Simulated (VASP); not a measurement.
# TiSi₂: density of states

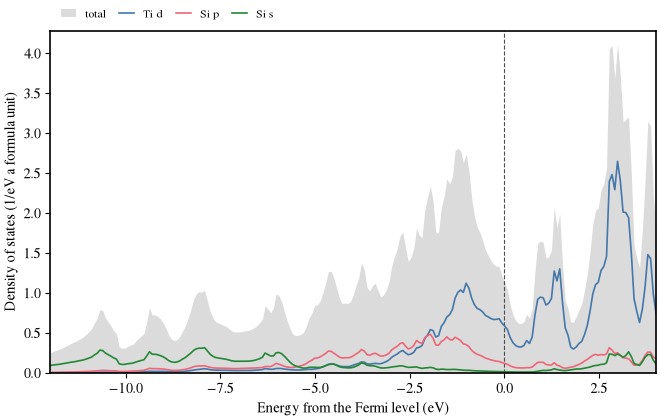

Zhiqinite (TiSi₂) (space group Fddd, No. 70); a = 4.733 Å, b = 8.139 Å and c = 8.415 Å. An LDA calculation by VASP (9 × 9 × 9 k-points). The cell was relaxed with LDA. Zero is the Fermi level.

At the Fermi level there are 1.1 states per eV and formula unit. Free of electron–phonon enhancement, the electronic heat capacity that goes with it has γ = 2.7 mJ/(mol K²). What lies between the atoms' spheres is in the total alone.

The run (VASP, SCF and DOS, LDA, TiSi2, 6 atoms, k-mesh 9×9×9, cutoff 400 eV) took 2.4 min on 4 MPI ranks of AMD EPYC 7R43 (Zen 3), shared host.
